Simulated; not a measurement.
# N2 (triplet): the correlation ladder at distance N1–N2 = 3.397 Å, 6-31G

Aim: climb from Hartree-Fock through coupled cluster and multireference methods for N2 (triplet) at one geometry and basis, and see what each rung misses.

The runs use an electronic-structure code, Gaussian basis; 6-31G, core rule «outside noble gas», up to 2 orbitals frozen.

To be run: UHF; CCSD(T) on ROHF; BCCD(T) on ROHF; CISD as a restricted active space (open shells left free, so some higher excitations enter); CCSDT(Q) on ROHF; CISDTQ; CASSCF and MRCISD+Q, 4 electrons in 4 orbitals; CASSCF and NEVPT2, 4 electrons in 4 orbitals; CASSCF and MRCISD+Q, 10 electrons in 8 orbitals; CASSCF and NEVPT2, 10 electrons in 8 orbitals; Full CI.

36 further runs of the same task are left out: 4 for a known fault of the program, 23 that didn't finish, 9 set aside as unsound or not needed. Runs told in other sessions of the task aren't counted.

## Step 1: The system

The geometry derives from a PBE0/def2-TZVP stationary point (not a proven minimum). One bond is set to the value named and the two fragments are kept rigid.

2 atoms, charge 0, spin multiplicity 3.

Atoms are counted from 1 here; the program's logs count them from 0.

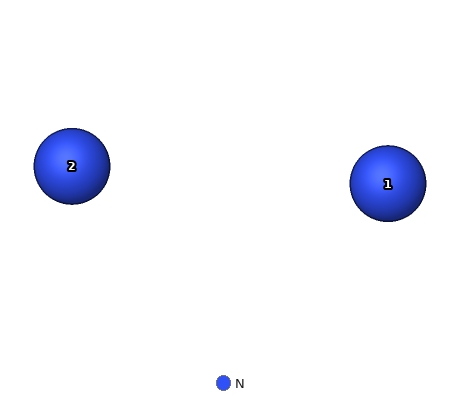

The geometry (nitrogen blue); atoms are numbered from 1 in the order of the file.

In the tables R marks a restricted open-shell determinant and U an unrestricted one; 'pair' is the active space of 4 electrons in 4 orbitals; 'valence' is the active space of 10 electrons in 8 orbitals; energies count from the table's Hartree-Fock row.

## Step 2: UHF

The input, in.yaml:

```yaml
crystal:
  periodic: [false, false, false]
  atoms:
    - {symbol: N, position_ang: [0.000000, 0.000000, 0.000000]}
    - {symbol: N, position_ang: [0.000000, 0.000000, 3.397000]}
basis:
  gaussian: {orbitals: 6-31G}
magnetization: {spin_polarized: true, initial_magnetization: 2}
hamiltonian: {xc: hf}
output: {orbitals: {seedname: orbitals}}
```

Command:

```bash
dft run in.yaml --threads 1 --pin off --events-out ev --progress --plain --max-ram 2393MiB
```

Standard output:

```text
Functional definition: HF
  name "HF"
  cite "Fock, Z. Phys. 61, 126 (1930) doi:10.1007/BF01340294"
  parent pbe
  exchange = exact_x
  correlation = 0
264 factors; integrals over basis functions are off by at most 3.5e-4 eV
mean field evaluation 1: about -2942.5675 eV, gradient 5.5e0 eV
mean field evaluation 2: about -2942.5686 eV, gradient 5.5e0 eV
mean field evaluation 4: about -2942.8725 eV, gradient 6.6e-1 eV
mean field evaluation 8: about -2942.8764 eV, gradient 3.1e-2 eV
mean field evaluation 16: about -2955.0486 eV, gradient 7.2e0 eV
mean field evaluation 32: about -2957.7924 eV, gradient 4.5e-6 eV
mean field evaluation 64: about -2942.8764 eV, gradient 9.9e-4 eV
mean field evaluation 96: about -2957.7534 eV, gradient 1.6e0 eV
mean field evaluation 128: about -2957.7908 eV, gradient 1.6e-2 eV
mean field evaluation 160: about -2943.8307 eV, gradient 1.1e-2 eV
mean field -2957.79242537 eV, -108.6968667686 hartree, gradient 1.3e-6 eV, S^2 4.002675; 9 other end points of the search recorded, 0 dependent functions left out
reference -2957.79242537 eV, -108.6968667686 hartree; 8, 6 occupied and 10, 12 virtual orbitals, 264 factors
Total energy: -2957.79242537 eV, -108.6968667686 hartree
```

Run time: 0.27 s. Hardware: 1 thread of Arm Neoverse V1, shared host.

From the report: ⟨S²⟩ of the determinant 4.003 (pure triplet: 2.00). The determinant of HF (⟨S²⟩ 4.00) is far from a pure spin state, so its energy mixes those of several spin states; that is harmless only where they are near-degenerate.

## Step 3: CCSD(T) on ROHF

The input, in.yaml:

```yaml
crystal:
  periodic: [false, false, false]
  atoms:
    - {symbol: N, position_ang: [0.000000, 0.000000, 0.000000]}
    - {symbol: N, position_ang: [0.000000, 0.000000, 3.397000]}
basis:
  gaussian: {orbitals: 6-31G}
magnetization: {spin_polarized: false, initial_magnetization: 2}
correlation: {method: ccsd_t, electrons: outside_noble_gas}
```

Same command.

Standard output, shortened:

```text
Functional definition: HF
  name "HF"
  cite "Fock, Z. Phys. 61, 126 (1930) doi:10.1007/BF01340294"
  parent pbe
[...]
264 factors; integrals over basis functions are off by at most 3.5e-4 eV
[...]
mean field -2952.05673024 eV, -108.4860838603 hartree, gradient 3.4e-9 eV, S^2 2.000000; 46 other end points of the search recorded, 0 dependent functions left out
[...]
determinant -2952.05673024 eV, -108.4860838603 hartree, with singles and doubles -2955.38632238 eV, -108.6084441148 hartree
determinant -2952.05230624 eV, -108.4859212815 hartree, with singles and doubles -2955.38323616 eV, -108.6083306983 hartree
determinant -2952.04141105 eV, -108.4855208904 hartree, with singles and doubles -2955.37282954 eV, -108.6079482619 hartree
determinant -2952.00698469 eV, -108.4842557453 hartree, with singles and doubles -2955.44063297 eV, -108.6104399920 hartree
determinant -2952.00310014 eV, -108.4841129906 hartree, with singles and doubles -2955.43221818 eV, -108.6101307543 hartree
[...]
determinant -2942.89670561 eV, -108.1494591642 hartree, with singles and doubles -2954.26311799 eV, -108.5671671145 hartree
determinant -2942.89670561 eV, -108.1494591642 hartree, with singles and doubles -2958.63050109 eV, -108.7276654831 hartree
[...]
unrestricted determinant -2957.79242537 eV, -108.6968667686 hartree, S^2 4.0027
2 core orbitals not correlated: weight in the atoms' cores, before any rotation towards them, 1.000 or more for the frozen orbitals, at most 0.000 for the correlated occupied ones
reference -2951.96560541 eV, -108.4827350848 hartree; 6, 4 occupied and 10, 12 virtual orbitals, 264 factors
second order -2.31113086 eV of doubles, -0.01362198 eV of singles
cycle   1  -3.61005727 eV  change    3.0e-6 eV  update   6.2e-6
[...]
cycle  12  -3.61008952 eV  change   -1.2e-7 eV  update   1.3e-6
perturbative correction -0.29514211 eV, -0.0108462726 hartree
WARN: in the space of 10 natural orbitals, full CI finds another state of this spin 5.467 eV below this run's state, or below the method's energy where it doesn't find this run's state
WARN: the method's energy lies above the unrestricted determinant's, so it is not that of the lowest state
Total energy: -2955.87083705 eV, -108.6262497002 hartree
```

Run time: 19 s. Hardware: 1 thread of Arm Neoverse V1, shared host.

From the report: correlation -3.9052 eV; T1 0.006; largest double amplitude 0.31. The report marks this result as in doubt.

## Step 4: BCCD(T) on ROHF

Edit in.yaml of step 3 so:

```diff
@@ -8,2 +8,2 @@
 magnetization: {spin_polarized: false, initial_magnetization: 2}
-correlation: {method: ccsd_t, electrons: outside_noble_gas}
+correlation: {method: bccd_t, electrons: outside_noble_gas}
```

Launched as before.

Standard output, shortened:

```text
Functional definition: HF
  name "HF"
  cite "Fock, Z. Phys. 61, 126 (1930) doi:10.1007/BF01340294"
  parent pbe
[...]
264 factors; integrals over basis functions are off by at most 3.5e-4 eV
[...]
mean field -2952.05673024 eV, -108.4860838603 hartree, gradient 3.4e-9 eV, S^2 2.000000; 46 other end points of the search recorded, 0 dependent functions left out
[...]
determinant -2952.05673024 eV, -108.4860838603 hartree, with singles and doubles -2955.38632238 eV, -108.6084441148 hartree
determinant -2952.05230624 eV, -108.4859212815 hartree, with singles and doubles -2955.38323616 eV, -108.6083306983 hartree
determinant -2952.04141105 eV, -108.4855208904 hartree, with singles and doubles -2955.37282954 eV, -108.6079482619 hartree
determinant -2952.00698469 eV, -108.4842557453 hartree, with singles and doubles -2955.44063297 eV, -108.6104399920 hartree
determinant -2952.00310014 eV, -108.4841129906 hartree, with singles and doubles -2955.43221818 eV, -108.6101307543 hartree
[...]
determinant -2942.89670561 eV, -108.1494591642 hartree, with singles and doubles -2954.26311799 eV, -108.5671671145 hartree
determinant -2942.89670561 eV, -108.1494591642 hartree, with singles and doubles -2958.63050109 eV, -108.7276654831 hartree
[...]
unrestricted determinant -2957.79242537 eV, -108.6968667686 hartree, S^2 4.0027
2 core orbitals not correlated: weight in the atoms' cores, before any rotation towards them, 1.000 or more for the frozen orbitals, at most 0.000 for the correlated occupied ones
reference -2951.96560541 eV, -108.4827350848 hartree; 6, 4 occupied and 10, 12 virtual orbitals, 264 factors
second order -2.31113086 eV of doubles, -0.01362198 eV of singles
cycle   1  -3.61020867 eV  change   -1.5e-4 eV  update   1.4e-3
[...]
cycle  22  -3.60996327 eV  change   -3.4e-6 eV  update   2.8e-6
perturbative correction -0.29590512 eV, -0.0108743125 hartree
WARN: in the space of 10 natural orbitals, full CI finds another state of this spin 5.468 eV below this run's state, or below the method's energy where it doesn't find this run's state
WARN: the method's energy lies above the unrestricted determinant's, so it is not that of the lowest state
Total energy: -2955.87147380 eV, -108.6262731007 hartree
```

Wall time 18 s (1 thread of Arm Neoverse V1, shared host).

From the report: correlation -3.9059 eV; largest double amplitude 0.31. The report marks this result as in doubt.

## Step 5: CISD as a restricted active space (open shells left free, so some higher excitations enter)

Edit in.yaml of step 4 so:

```diff
@@ -8,2 +8,2 @@
 magnetization: {spin_polarized: false, initial_magnetization: 2}
-correlation: {method: bccd_t, electrons: outside_noble_gas}
+correlation: {active_space: {ras: {orbitals: [4, 2, 10], electrons: 10, max_holes: 2, max_particles: 2}, fixed_orbitals: true}}
```

Same command.

Standard output, shortened:

```text
Functional definition: HF
  name "HF"
  cite "Fock, Z. Phys. 61, 126 (1930) doi:10.1007/BF01340294"
  parent pbe
[...]
264 factors; integrals over basis functions are off by at most 3.5e-4 eV
[...]
mean field -2952.05673024 eV, -108.4860838603 hartree, gradient 3.4e-9 eV, S^2 2.000000; 32 other end points of the search recorded, 0 dependent functions left out
reference -2952.05673024 eV, -108.4860838603 hartree; 8, 6 occupied and 10, 12 virtual orbitals, 264 factors
state -2959.56858611 eV, -108.7621394721 hartree
Total energy: -2959.56858611 eV, -108.7621394721 hartree
```

Run time: 1.3 s. Hardware: 1 thread of Arm Neoverse V1, shared host.

From the report: 4,580 determinants.

## Step 6: CCSDT(Q) on ROHF

Edit in.yaml of step 5 so:

```diff
@@ -8,2 +8,2 @@
 magnetization: {spin_polarized: false, initial_magnetization: 2}
-correlation: {active_space: {ras: {orbitals: [4, 2, 10], electrons: 10, max_holes: 2, max_particles: 2}, fixed_orbitals: true}}
+correlation: {method: ccsdt_q, electrons: outside_noble_gas}
```

Launched as before.

Standard output:

```text
Functional definition: HF
  name "HF"
  cite "Fock, Z. Phys. 61, 126 (1930) doi:10.1007/BF01340294"
  parent pbe
  exchange = exact_x
  correlation = 0
392 factors; integrals over basis functions are off by at most 2.2e-8 eV
mean field evaluation 1: about -2942.3774 eV, gradient 6.5e0 eV
mean field evaluation 2: about -2942.3771 eV, gradient 6.5e0 eV
mean field evaluation 4: about -2942.6525 eV, gradient 6.9e-1 eV
mean field evaluation 8: about -2942.6549 eV, gradient 6.5e-2 eV
mean field evaluation 16: about -2951.2341 eV, gradient 7.1e0 eV
mean field evaluation 32: about -2952.0568 eV, gradient 3.8e-3 eV
mean field evaluation 64: about -2951.9886 eV, gradient 2.5e0 eV
mean field evaluation 96: about -2951.9601 eV, gradient 2.9e-7 eV
mean field evaluation 128: about -2951.9362 eV, gradient 7.7e-2 eV
mean field evaluation 160: about -2952.0328 eV, gradient 4.5e-1 eV
mean field evaluation 192: about -2951.9937 eV, gradient 1.5e-2 eV
mean field evaluation 224: about -2952.0414 eV, gradient 4.1e-3 eV
mean field evaluation 256: about -2952.0566 eV, gradient 3.1e-2 eV
mean field evaluation 288: about -2951.9435 eV, gradient 1.2e-1 eV
mean field evaluation 320: about -2952.0400 eV, gradient 1.2e0 eV
mean field evaluation 352: about -2952.0523 eV, gradient 1.0e-1 eV
mean field evaluation 384: about -2952.0340 eV, gradient 9.5e-1 eV
mean field evaluation 416: about -2951.9914 eV, gradient 7.9e-1 eV
mean field evaluation 448: about -2952.0035 eV, gradient 1.2e-2 eV
mean field evaluation 480: about -2952.0567 eV, gradient 4.8e-3 eV
mean field evaluation 512: about -2952.0523 eV, gradient 2.6e-6 eV
mean field evaluation 544: about -2952.0523 eV, gradient 2.8e-6 eV
mean field evaluation 576: about -2946.2067 eV, gradient 2.4e-1 eV
mean field evaluation 608: about -2951.9601 eV, gradient 1.2e-5 eV
mean field evaluation 640: about -2951.9970 eV, gradient 9.3e-2 eV
mean field evaluation 672: about -2952.0070 eV, gradient 6.2e-2 eV
mean field evaluation 704: about -2951.9591 eV, gradient 8.6e-1 eV
mean field evaluation 736: about -2952.0070 eV, gradient 1.8e-2 eV
mean field evaluation 768: about -2951.9766 eV, gradient 1.5e0 eV
mean field evaluation 800: about -2951.9946 eV, gradient 1.5e-2 eV
mean field evaluation 832: about -2951.9711 eV, gradient 1.7e0 eV
mean field evaluation 864: about -2951.9623 eV, gradient 1.5e-2 eV
mean field evaluation 896: about -2946.7812 eV, gradient 4.8e-4 eV
mean field evaluation 928: about -2946.6404 eV, gradient 4.2e-2 eV
mean field evaluation 960: about -2946.1671 eV, gradient 2.7e0 eV
mean field evaluation 992: about -2946.0900 eV, gradient 1.2e-2 eV
mean field evaluation 1024: about -2951.9601 eV, gradient 2.5e-4 eV
mean field evaluation 1056: about -2951.7348 eV, gradient 7.2e0 eV
mean field evaluation 1088: about -2951.9809 eV, gradient 2.6e-2 eV
mean field evaluation 1120: about -2951.9809 eV, gradient 1.8e-3 eV
mean field evaluation 1152: about -2951.8585 eV, gradient 5.3e0 eV
mean field evaluation 1184: about -2951.9656 eV, gradient 2.4e-4 eV
mean field evaluation 1216: about -2952.0032 eV, gradient 1.8e-3 eV
mean field evaluation 1248: about -2951.9809 eV, gradient 1.9e-2 eV
mean field evaluation 1280: about -2952.0066 eV, gradient 1.5e-1 eV
mean field evaluation 1312: about -2952.0032 eV, gradient 2.9e-4 eV
mean field evaluation 1344: about -2952.0031 eV, gradient 4.6e-2 eV
mean field evaluation 1376: about -2952.0070 eV, gradient 4.3e-2 eV
mean field evaluation 1408: about -2951.8212 eV, gradient 4.9e0 eV
mean field evaluation 1440: about -2952.0032 eV, gradient 3.7e-4 eV
mean field evaluation 1472: about -2951.9946 eV, gradient 1.4e-2 eV
mean field evaluation 1504: about -2952.0523 eV, gradient 8.7e-3 eV
mean field evaluation 1536: about -2952.0028 eV, gradient 1.9e-1 eV
mean field evaluation 1568: about -2952.0032 eV, gradient 1.6e-2 eV
mean field evaluation 1600: about -2951.9823 eV, gradient 1.5e0 eV
mean field evaluation 1632: about -2952.0523 eV, gradient 8.8e-4 eV
mean field evaluation 1664: about -2951.9655 eV, gradient 1.5e-1 eV
mean field evaluation 1696: about -2952.0029 eV, gradient 1.7e-1 eV
mean field evaluation 1728: about -2951.9780 eV, gradient 1.3e0 eV
mean field evaluation 1760: about -2951.9956 eV, gradient 4.1e-2 eV
mean field -2952.05677227 eV, -108.4860854050 hartree, gradient 3.3e-9 eV, S^2 2.000000; 37 other end points of the search recorded, 0 dependent functions left out
[... 8 lines left out ...]
determinant -2952.05677227 eV, -108.4860854050 hartree, with singles and doubles -2955.38636719 eV, -108.6084457613 hartree
determinant -2952.05234841 eV, -108.4859228312 hartree, with singles and doubles -2955.38328067 eV, -108.6083323339 hartree
determinant -2952.00701682 eV, -108.4842569258 hartree, with singles and doubles -2955.44057119 eV, -108.6104377216 hartree
determinant -2952.00315816 eV, -108.4841151229 hartree, with singles and doubles -2955.43220632 eV, -108.6101303184 hartree
determinant -2951.99932981 eV, -108.4839744337 hartree, with singles and doubles -2955.43412743 eV, -108.6102009179 hartree
determinant -2951.99711141 eV, -108.4838929089 hartree, with singles and doubles -2955.46121815 eV, -108.6111964834 hartree
determinant -2951.99460551 eV, -108.4838008185 hartree, with singles and doubles -2955.44717944 eV, -108.6106805705 hartree
determinant -2951.98088096 eV, -108.4832964509 hartree, with singles and doubles -2955.49533352 eV, -108.6124502001 hartree
determinant -2951.96562612 eV, -108.4827358459 hartree, with singles and doubles -2955.44449954 eV, -108.6105820857 hartree
determinant -2951.96010811 eV, -108.4825330625 hartree, with singles and doubles -2955.44449348 eV, -108.6105818633 hartree
determinant -2951.94071773 eV, -108.4818204792 hartree, with singles and doubles -2955.39628069 eV, -108.6088100757 hartree
determinant -2951.93659981 eV, -108.4816691487 hartree, with singles and doubles -2955.39326582 eV, -108.6086992814 hartree
determinant -2943.79922559 eV, -108.1826261618 hartree, with singles and doubles -2954.73037266 eV, -108.5843384072 hartree
determinant -2943.79922559 eV, -108.1826261618 hartree, with singles and doubles -2954.73037267 eV, -108.5843384074 hartree
determinant -2942.65491381 eV, -108.1405734792 hartree, with singles and doubles -2952.52663055 eV, -108.5033523782 hartree
determinant -2952.05677227 eV, -108.4860854050 hartree, with singles and doubles -2955.58571243 eV, -108.6157715637 hartree
determinant -2952.05234841 eV, -108.4859228312 hartree, with no singles and doubles
determinant -2952.00701682 eV, -108.4842569258 hartree, with no singles and doubles
determinant -2952.00315816 eV, -108.4841151229 hartree, with no singles and doubles
determinant -2951.99932981 eV, -108.4839744337 hartree, with singles and doubles -2955.56306288 eV, -108.6149392082 hartree
determinant -2951.99711141 eV, -108.4838929089 hartree, with singles and doubles -2955.57357406 eV, -108.6153254871 hartree
determinant -2951.99460551 eV, -108.4838008185 hartree, with singles and doubles -2955.57223120 eV, -108.6152761379 hartree
determinant -2951.98088096 eV, -108.4832964509 hartree, with singles and doubles -2955.56102712 eV, -108.6148643955 hartree
determinant -2951.96562612 eV, -108.4827358459 hartree, with singles and doubles -2955.57581405 eV, -108.6154078051 hartree
determinant -2951.96010811 eV, -108.4825330625 hartree, with singles and doubles -2955.57529439 eV, -108.6153887081 hartree
determinant -2951.94071773 eV, -108.4818204792 hartree, with singles and doubles -2955.56093549 eV, -108.6148610280 hartree
determinant -2951.93659981 eV, -108.4816691487 hartree, with singles and doubles -2955.56135255 eV, -108.6148763546 hartree
determinant -2943.79922559 eV, -108.1826261618 hartree, with singles and doubles -2971.37011490 eV, -109.1958376557 hartree
determinant -2943.79922559 eV, -108.1826261618 hartree, with singles and doubles -2971.37011494 eV, -109.1958376571 hartree
determinant -2942.89674558 eV, -108.1494606329 hartree, with singles and doubles -2954.26316340 eV, -108.5671687833 hartree
determinant -2942.89674558 eV, -108.1494606329 hartree, with singles and doubles -2958.63062642 eV, -108.7276700890 hartree
unrestricted determinant -2957.79245379 eV, -108.6968678129 hartree, S^2 4.0027
2 core orbitals not correlated: weight in the atoms' cores, before any rotation towards them, 1.000 or more for the frozen orbitals, at most 0.000 for the correlated occupied ones
[... 1 line left out ...]
second order -2.31893216 eV of doubles, -0.01359467 eV of singles
[... 332 lines left out ...]
the amplitudes didn't converge, or were refused; trying again from the screening CCSD amplitudes
[... 331 lines left out ...]
Error: not converged in 300 cycles: update norm 1.859e-3, energy change -6.796e-5 eV, smallest ratio of the change in the update to the step in singles and doubles: 3.5e-3
```

Wall time 38 s (1 thread of Arm Neoverse V1, shared host).

The run did not converge; it gives no energy for the table.

## Step 7: CISDTQ

Edit in.yaml of step 6 so:

```diff
@@ -8,2 +8,2 @@
 magnetization: {spin_polarized: false, initial_magnetization: 2}
-correlation: {method: ccsdt_q, electrons: outside_noble_gas}
+correlation: {active_space: {ras: {orbitals: [4, 2, 10], electrons: 10, max_holes: 4, max_particles: 4}, fixed_orbitals: true}}
```

Launched as before.

Standard output, shortened:

```text
Functional definition: HF
  name "HF"
  cite "Fock, Z. Phys. 61, 126 (1930) doi:10.1007/BF01340294"
  parent pbe
[...]
264 factors; integrals over basis functions are off by at most 3.5e-4 eV
[...]
mean field -2952.05673024 eV, -108.4860838603 hartree, gradient 3.4e-9 eV, S^2 2.000000; 32 other end points of the search recorded, 0 dependent functions left out
reference -2952.05673024 eV, -108.4860838603 hartree; 8, 6 occupied and 10, 12 virtual orbitals, 264 factors
state -2961.60016654 eV, -108.8367986758 hartree
Total energy: -2961.60016654 eV, -108.8367986758 hartree
```

It took 6.5 s on 1 thread of Arm Neoverse V1, shared host.

From the report: 327,510 determinants.

[end of part 1 of 2]
